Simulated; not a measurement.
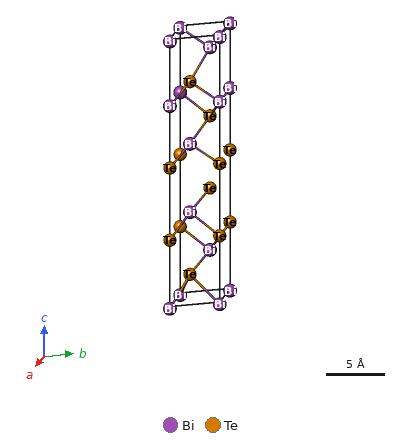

Figure 1. The structure as given in the input (ball-and-stick view of the cell of the calculation, seen slightly off an axis). Near neighbours in the crystal (not all of them lie inside the picture): Bi has 3 Bi at 3.11 Å and 3 Te at 3.69 Å; Te has 6 Bi at 3.13 to 3.69 Å; Bi has 6 Te at 3.12 to 3.32 Å; Te has 3 Bi at 3.12 Å.

**BiTe: single-point calculation**

- system: BiTe (interface cell, 12 atoms in the cell)
- method: DFT PBE, scalar-relativistic, plane waves, PAW, no spin polarisation

The structure derives from an entry of the Crystallography Open Database. It belongs to a series of runs on one base structure; here: antiphase boundary on (1 1 1), species swapped, relaxed, on a denser mesh.

### Input file
```yaml
crystal:
  lattice:
    - [4.5978828774, 0.0, 0.0]
    - [-2.2989414387, 3.9818833754, 0.0]
    - [0.0, 0.0, 24.1935748464]
  atoms:
    - { symbol: Bi, position: [0.0, 0.0, -0.0081719585] }
    - { symbol: Te, position: [1.0, 1.0, 0.247982237] }
    - { symbol: Bi, position: [0.3333333333, 0.6666666667, 0.1667118897] }
    - { symbol: Te, position: [0.6666666667, 0.3333333333, 0.0978061922] }
    - { symbol: Bi, position: [0.6666666667, 0.3333333333, 0.3305528935] }
    - { symbol: Te, position: [0.3333333333, 0.6666666667, 0.3983855773] }
    - { symbol: Te, position: [1.0, 1.0, 0.5182810894] }
    - { symbol: Bi, position: [0.0, 1.0, 0.7499547769] }
    - { symbol: Te, position: [0.3333333333, 0.6666666667, 0.6686844297] }
    - { symbol: Bi, position: [0.6666666667, 0.3333333333, 0.5861137732] }
    - { symbol: Te, position: [0.6666666667, 0.3333333333, 0.8188604745] }
    - { symbol: Bi, position: [0.3333333333, 0.6666666667, 0.9248386252] }
basis:
  ecutwfc: 420
kpoints:
  mp_grid: { grid: [21, 21, 4] }
hamiltonian:
  xc: pbe
scf:
  occupations: { method: gaussian, width: 0.1 }
output:
  forces: true
  stress: true
  eigenvalues: true
  write_density: true
  write_potential: true
  elf: true
  volumetric_format: npy
```

Hardware: 2 threads of Arm Neoverse V2, 24 GiB of memory available, shared host.

Run as:
```bash
dft run input.yaml --threads 2 --pin off --max-ram 5120MiB --backend cpu --events-out ev --progress --plain --runs-dir out
```

### Output
```
Engine: dft, aarch64-unknown-linux-gnu
Pseudopotentials: kind: paw
Pseudopotential: Bi, paw, valence charge 15, recommended cutoff 420 eV (normal), Bi.paw
Pseudopotential: Te, paw, valence charge 16, recommended cutoff 420 eV (normal), Te.paw
Functional definition: PBE
  parameter kappa = 0.804
  parameter beta = 0.06672455060314922
  exchange = pbe_x(kappa = kappa, mu = beta*pi^2/3)
  correlation = pbe_c(beta = beta)
Crystal: 12 atoms, lattice volume = 442.942 Å³
Basis set: ecut = 420 eV, 8715 PW (Γ), exchange–correlation on 64×64×324 points (8 copies of the dense FFT grid, shifted against one another)
Bands: 112, of which v1, the nominal top of the filled ones, is band 93 counted from 1 (92 counted from 0)
Symmetry: 12 space group operations
Space group: P-3m1 (ITA 164), of the structure as read, at distance tolerance 7.6e-5 Å
k-points: 181 of 1764
Non-local potential: Bi, projectors of the file, l = 0: 2, l = 1: 2, l = 2: 2, l = 3: 2
Non-local potential: Te, projectors of the file, l = 0: 2, l = 1: 2, l = 2: 2, l = 3: 2
PAW form: soft (Blöchl's): semilocal exchange-correlation on the pseudo side does not see the compensation charge
PAW one-centre angular grid: Bi, 590 points (default); XC on 64 Gauss nodes
PAW one-centre angular grid: Te, 590 points (default); XC on 64 Gauss nodes
Initial density: superposition of atomic densities (neutral atoms: chi_scale 0, normalization atom), corrected by the library's trained network
Initial wavefunctions: pseudopotential atomic-orbital guess
Functional: x = pbe(κ = 0.804, μ = 0.2195149727645171), c = pbe(β = 0.06672455060314922)
SCF iter   1: F=—  HF=-116261.365227 eV  |F-HF|=—  |Δ(HF+E_count)|=         —  Δρ=1.34e-3  dr2=1.14e-1  ethr=1.77e-3  ⟨swp⟩=7.9  Hψ=83741  notcnv=0  defer=20
preconditioner: auto → LDOS  [metal: Δε(μ)=0.010 eV  Ē_g=8.111 eV  σ=0.100 eV  W_gap=0.06  n_scr=96 (ndim 8)  ℏωp=14.3 eV  f_vac=0.028  D(μ)=0.65/eV (n_scr^D=2)  β→1.0]
SCF iter   2: F=—  HF=-116261.457276 eV  |F-HF|=—  |Δ(HF+E_count)|=   9.20e-2  Δρ=3.59e-3  dr2=2.41e0  ethr=6.12e-5  ⟨swp⟩=2.1  Hψ=35886  notcnv=0  defer=2172
SCF iter   3: F=—  HF=-116261.360705 eV  |F-HF|=—  |Δ(HF+E_count)|=   9.66e-2  Δρ=1.43e-3  dr2=1.69e-1  ethr=6.12e-5  ⟨swp⟩=2.1  Hψ=30471  notcnv=0  defer=2172
SCF iter   4: F=—  HF=-116261.350335 eV  |F-HF|=—  |Δ(HF+E_count)|=   1.04e-2  Δρ=2.71e-4  dr2=1.50e-3  ethr=6.12e-5  ⟨swp⟩=1.6  Hψ=22884  notcnv=0  defer=509
SCF iter   5: F=—  HF=-116261.350338 eV  |F-HF|=—  |Δ(HF+E_count)|=   3.27e-6  Δρ=1.33e-4  dr2=4.67e-4  ethr=8.08e-7  ⟨swp⟩=2.3  Hψ=28843  notcnv=0  defer=509
SCF iter   6: F=—  HF=-116261.350309 eV  |F-HF|=—  |Δ(HF+E_count)|=   2.95e-5  Δρ=7.95e-5  dr2=3.09e-4  ethr=2.51e-7  ⟨swp⟩=2.0  Hψ=22202  notcnv=0  defer=509
SCF iter   7: F=—  HF=-116261.350280 eV  |F-HF|=—  |Δ(HF+E_count)|=   2.92e-5  Δρ=2.43e-5  dr2=8.55e-6  ethr=1.66e-7  ⟨swp⟩=2.0  Hψ=20551  notcnv=0  defer=509
SCF iter   8: F=—  HF=-116261.350645 eV  |F-HF|=—  |Δ(HF+E_count)|=   3.65e-4  Δρ=1.13e-5  dr2=2.03e-6  ethr=4.60e-9  ⟨swp⟩=2.1  Hψ=23397  notcnv=0  defer=152
SCF iter   9: F=-116261.350645 eV  HF=-116261.350645 eV  |F-HF|=5.80e-8  |Δ(HF+E_count)|=   2.44e-7  Δρ=4.11e-6  dr2=6.85e-8  ethr=5.38e-11  ⟨swp⟩=15.7  Hψ=188826  notcnv=0
SCF 1 converged in 9 iterations: F = -116261.350645 eV  dr2 = 6.85e-8
  greatest PAW one-centre occupation: 0.998 electrons in one spin orbital (limit 2), on the Te atom at site 10 (counted from 0), in its partial waves of l = 2
```

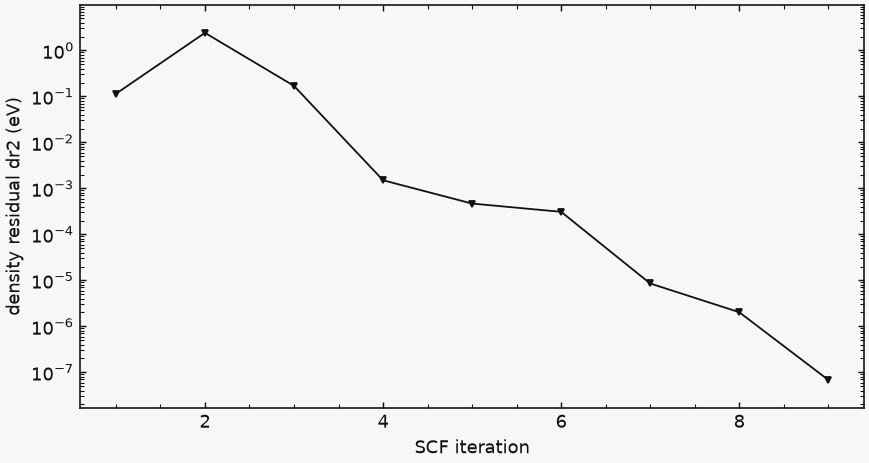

Figure 2. Convergence of the self-consistent field: density residual dr2 against the SCF iteration. The residual comes down, with one marked jump up, by a factor of about 20, at step 2.

```
SCF converged after 9 iterations
Free energy (F): -116261.350645 eV
Harris-Foulkes:  -116261.350645 eV  (|F-HF|=5.80e-8)
Internal energy: -116261.346872 eV  (E = F + TS)
E sigma→0 (E₀):  -116261.348759 eV
Entropy (-TS):   -0.003773 eV (-0.314 meV/atom)
Fermi energy:    8.347359 eV
--- Per-component energies (eV) ---
  E_band       = -2391.109201
  E_kinetic    = 2883.675438
  E_local      = -17891.198271  (includes V_loc(G=0)·N_el)
  E_nonlocal   = 1501.395756
  E_hartree    = 8297.796707
  E_xc         = -1650.073560
  E_vxc        = -1484.864626  (∫ρ·V_xc dr)
  E_paw        = -91951.445272  (= ΣΔE_a)
  E_vpaw       = -3995.706582  (= ΣTr[D̂ρ^β])
  E_aug_tail   = -0.003690  (compensation charges beyond the density's cutoff)
  E_ewald      = -17451.493980
  E_smearing   = -0.003773  (= −TS)
  E_closure    = 0.000000  (closes the sum)
  Σ components = -116261.350645   (vs F -116261.350645, Δ=0.00e0)
--- Forces (eV/Å), atoms counted from 1 ---
  atom   1  Bi     0.00000000    -0.00000000     0.00039816
  atom   2  Te     0.00000000    -0.00000000    -0.00563842
  atom   3  Bi    -0.00000000    -0.00000000     0.00112366
  atom   4  Te    -0.00000000     0.00000000     0.00263818
  atom   5  Bi     0.00000000     0.00000000     0.00405527
  atom   6  Te     0.00000000    -0.00000000    -0.00012624
  atom   7  Te    -0.00000000     0.00000000     0.00012624
  atom   8  Bi    -0.00000000     0.00000000    -0.00112366
  atom   9  Te    -0.00000000     0.00000000     0.00563842
  atom  10  Bi    -0.00000000    -0.00000000    -0.00405527
  atom  11  Te     0.00000000    -0.00000000    -0.00263818
  atom  12  Bi     0.00000000     0.00000000    -0.00039816
  max |Σ_I F_I| component: 1.18e-17 eV/Å
--- Stress (GPa, compression-positive) ---
       -1.407468       0.000000       0.000000
        0.000000      -1.407468       0.000000
        0.000000       0.000000       0.011245
  P = ⅓ Tr σ = -0.9346 GPa (-9.346 kbar)
--- Band table (eV; the first three rows and the last of 181) ---
  k-point 0: bands = ["-28.4555", "-28.4555", "-28.4555", "-28.4555", "-28.4422", "-28.4422", "-28.4422", "-28.4422", "-28.4369", "-28.4369", "-28.4038", "-28.4038", "-28.4036", "-28.4036", "-28.3806", "-28.3806", "-28.3786", "-28.3786", "-28.3710", "-28.3705", "-28.2757", "-28.2757", "-28.2745", "-28.2745", "-28.2745", "-28.2745", "-28.2628", "-28.2628", "-28.2628", "-28.2628", "-15.0200", "-15.0200", "-15.0200", "-15.0200", "-15.0164", "-15.0163", "-15.0134", "-15.0134", "-15.0134", "-15.0134", "-15.0008", "-15.0008", "-15.0008", "-15.0008", "-14.9958", "-14.9958", "-14.9932", "-14.9932", "-14.9932", "-14.9932", "-14.1957", "-14.1957", "-14.0878", "-14.0878", "-14.0790", "-13.9645", "-13.9444", "-13.9444", "-13.8632", "-13.8632", "-4.7013", "-4.6512", "-4.2742", "-4.1418", "-3.6043", "-2.6336", "-2.5972", "-1.0975", "-1.0584", "-0.1321", "-0.1053", "0.3863", "6.0730", "6.2229", "6.2229", "6.2472", "6.2472", "6.2910", "6.3122", "6.3981", "6.3981", "6.4804", "6.4808", "6.4808", "6.6277", "6.9310", "6.9310", "7.0290", "7.0290", "7.7600", "7.8431", "7.8431", "8.0189", "8.2505", "8.8360", "8.8360", "8.8892", "8.8892", "8.9740", "9.3244", "9.7306", "9.8685", "9.8685", "9.9010", "9.9010", "9.9985", "10.6875", "10.6875", "13.3035", "13.3738", "13.6237", "13.6237"]
  k-point 1: bands = ["-28.4555", "-28.4555", "-28.4555", "-28.4555", "-28.4422", "-28.4422", "-28.4422", "-28.4422", "-28.4369", "-28.4369", "-28.4038", "-28.4038", "-28.4036", "-28.4036", "-28.3806", "-28.3806", "-28.3786", "-28.3786", "-28.3710", "-28.3705", "-28.2757", "-28.2757", "-28.2745", "-28.2745", "-28.2745", "-28.2745", "-28.2628", "-28.2628", "-28.2628", "-28.2628", "-15.0200", "-15.0200", "-15.0200", "-15.0200", "-15.0164", "-15.0163", "-15.0134", "-15.0134", "-15.0134", "-15.0134", "-15.0008", "-15.0008", "-15.0008", "-15.0008", "-14.9958", "-14.9958", "-14.9932", "-14.9932", "-14.9932", "-14.9932", "-14.1957", "-14.1957", "-14.0878", "-14.0878", "-14.0790", "-13.9645", "-13.9444", "-13.9444", "-13.8632", "-13.8632", "-4.6974", "-4.6569", "-4.2585", "-4.1595", "-3.5969", "-2.6947", "-2.5340", "-1.2044", "-0.9298", "-0.2632", "0.0105", "0.3743", "6.0762", "6.2231", "6.2231", "6.2469", "6.2469", "6.2611", "6.3456", "6.3992", "6.3992", "6.4725", "6.4795", "6.4795", "6.6290", "6.9354", "6.9354", "7.0243", "7.0243", "7.7573", "7.8457", "7.8457", "8.0311", "8.2356", "8.7769", "8.7769", "8.9602", "8.9602", "9.0030", "9.2811", "9.7651", "9.7652", "9.7652", "9.9837", "9.9979", "9.9979", "10.6798", "10.6798", "13.3153", "13.3799", "13.6385", "13.6385"]
  k-point 2: bands = ["-28.4555", "-28.4555", "-28.4555", "-28.4555", "-28.4422", "-28.4422", "-28.4422", "-28.4422", "-28.4369", "-28.4369", "-28.4038", "-28.4038", "-28.4036", "-28.4036", "-28.3806", "-28.3806", "-28.3786", "-28.3786", "-28.3710", "-28.3705", "-28.2757", "-28.2757", "-28.2745", "-28.2745", "-28.2745", "-28.2745", "-28.2628", "-28.2628", "-28.2628", "-28.2628", "-15.0200", "-15.0200", "-15.0200", "-15.0200", "-15.0164", "-15.0163", "-15.0134", "-15.0134", "-15.0134", "-15.0134", "-15.0008", "-15.0008", "-15.0008", "-15.0008", "-14.9958", "-14.9958", "-14.9932", "-14.9932", "-14.9932", "-14.9932", "-14.1957", "-14.1957", "-14.0878", "-14.0878", "-14.0790", "-13.9645", "-13.9444", "-13.9444", "-13.8632", "-13.8632", "-4.6921", "-4.6641", "-4.2340", "-4.1860", "-3.5895", "-2.7261", "-2.5004", "-1.2535", "-0.8533", "-0.3381", "0.0661", "0.3603", "6.0796", "6.2232", "6.2232", "6.2449", "6.2466", "6.2466", "6.3666", "6.4002", "6.4002", "6.4631", "6.4781", "6.4781", "6.6302", "6.9403", "6.9403", "7.0191", "7.0191", "7.7548", "7.8483", "7.8483", "8.0449", "8.2194", "8.7463", "8.7463", "9.0040", "9.0040", "9.0408", "9.2316", "9.7115", "9.7115", "9.8012", "9.9646", "10.0443", "10.0443", "10.6716", "10.6716", "13.3270", "13.3910", "13.6360", "13.6468"]
  k-point 180: bands = ["-28.4552", "-28.4552", "-28.4551", "-28.4551", "-28.4423", "-28.4423", "-28.4423", "-28.4423", "-28.4366", "-28.4366", "-28.4037", "-28.4033", "-28.4033", "-28.4030", "-28.3811", "-28.3798", "-28.3798", "-28.3783", "-28.3704", "-28.3704", "-28.2754", "-28.2754", "-28.2747", "-28.2747", "-28.2747", "-28.2747", "-28.2624", "-28.2624", "-28.2624", "-28.2624", "-15.0228", "-15.0228", "-15.0201", "-15.0201", "-15.0130", "-15.0130", "-15.0128", "-15.0128", "-15.0118", "-15.0117", "-15.0027", "-15.0027", "-14.9999", "-14.9999", "-14.9933", "-14.9933", "-14.9933", "-14.9933", "-14.9910", "-14.9910", "-14.1859", "-14.0693", "-14.0693", "-14.0494", "-14.0279", "-14.0279", "-13.9811", "-13.9703", "-13.9703", "-13.8705", "-2.7075", "-2.6970", "-2.6920", "-2.6920", "-2.4581", "-2.4523", "-2.3828", "-2.3828", "-2.3714", "-2.3714", "-1.7982", "-1.7982", "3.8055", "3.8055", "4.1665", "4.1744", "4.2113", "4.2113", "4.7025", "4.7025", "4.9784", "5.2630", "5.3583", "5.3583", "6.1978", "6.3938", "6.3938", "6.7210", "6.7210", "6.8595", "7.6187", "7.6595", "7.6595", "9.4987", "9.4987", "9.5229", "10.2957", "10.3844", "10.3844", "11.0514", "11.0514", "11.0552", "11.8821", "11.9534", "11.9534", "12.3019", "12.3847", "12.3847", "13.3491", "13.6402", "13.6402", "13.8020"]
```

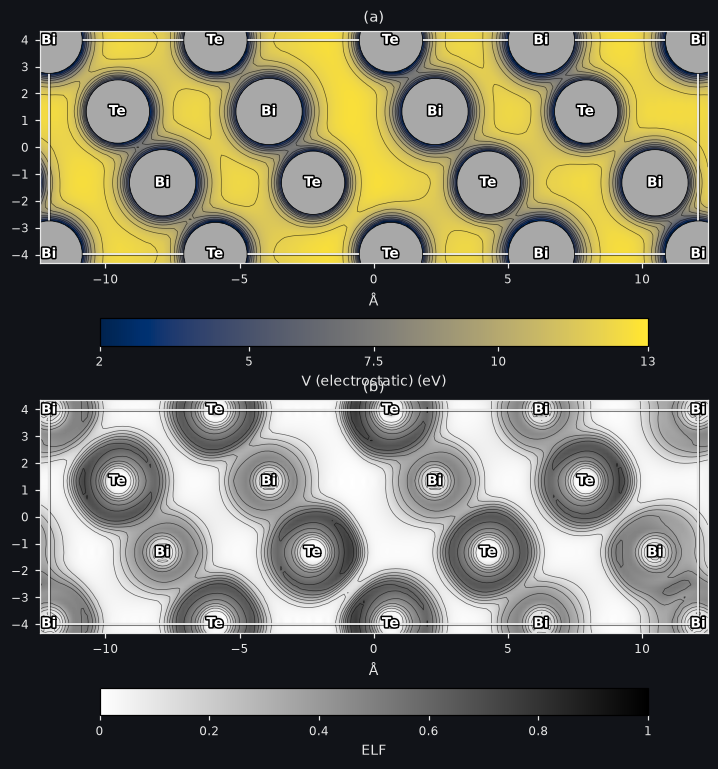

Figure 3. (a) electrostatic potential energy of an electron; (b) electron localisation function on the (110) plane of the calculation cell. Grey discs, where drawn, cover atomic cores. The section cuts through Bi and Te sites. Bi–Bi (3.11 Å): the ELF is about 0.55 at the midpoint; no localised pair between them. Bi–Te (3.12 Å): the ELF peaks at about 0.65 in the valence shell of Te, 1.3 Å from its nucleus, and drops to about 0.35 between the two atoms. Bi–Te (3.30 Å): the ELF peaks at about 0.65 in the valence shell of Te, 1.3 Å from its nucleus, and drops to about 0.30 between the two atoms. Outside the cores the potential energy rises away from the atoms and is highest about 3.0 Å from the nearest atoms; outside the discs it spans about 10 eV, and its zero is arbitrary. The fields are those of the smooth PAW valence density.

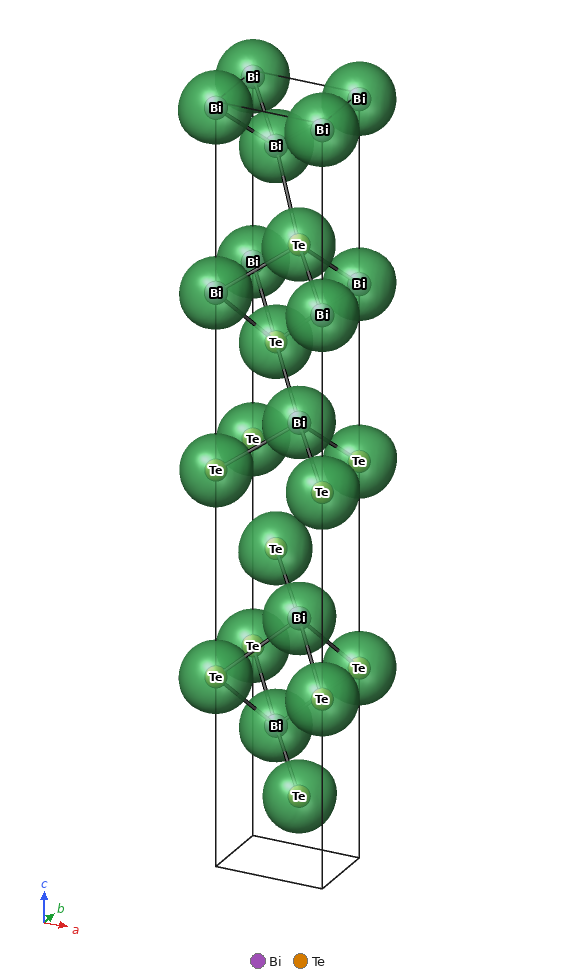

Figure 4. Isosurface of the valence pseudo-density at 0.4 e/Å³ (green), seen slightly off an axis. Sticks mark near contacts. The outline is the calculation cell. At this value the density breaks into separate islands; it holds about 75 % of the electrons treated as valence (semicore included). It is pinched off along the Bi–Bi (3.11 Å), Bi–Te (3.12 Å) and Bi–Te (3.30 Å) contacts. On the grid the lowest density along these lines, outside the cores, is 0.28 e/Å³ (Bi–Bi, 3.11 Å), 0.27 e/Å³ (Bi–Te, 3.12 Å) and 0.19 e/Å³ (Bi–Te, 3.30 Å).

### Summary

- outcome: converged
- electrons treated: 186
- free energy: −116261.3506 eV
- Fermi energy: 8.347 eV
- gap on the k-point mesh: none (metallic)
- largest force (length of the vector): 0.006 eV/Å
- wall time: 6 min (CPU time 12 min)
- peak memory: 4.4 GiB

Spin–orbit coupling is left out, which matters for Bi.
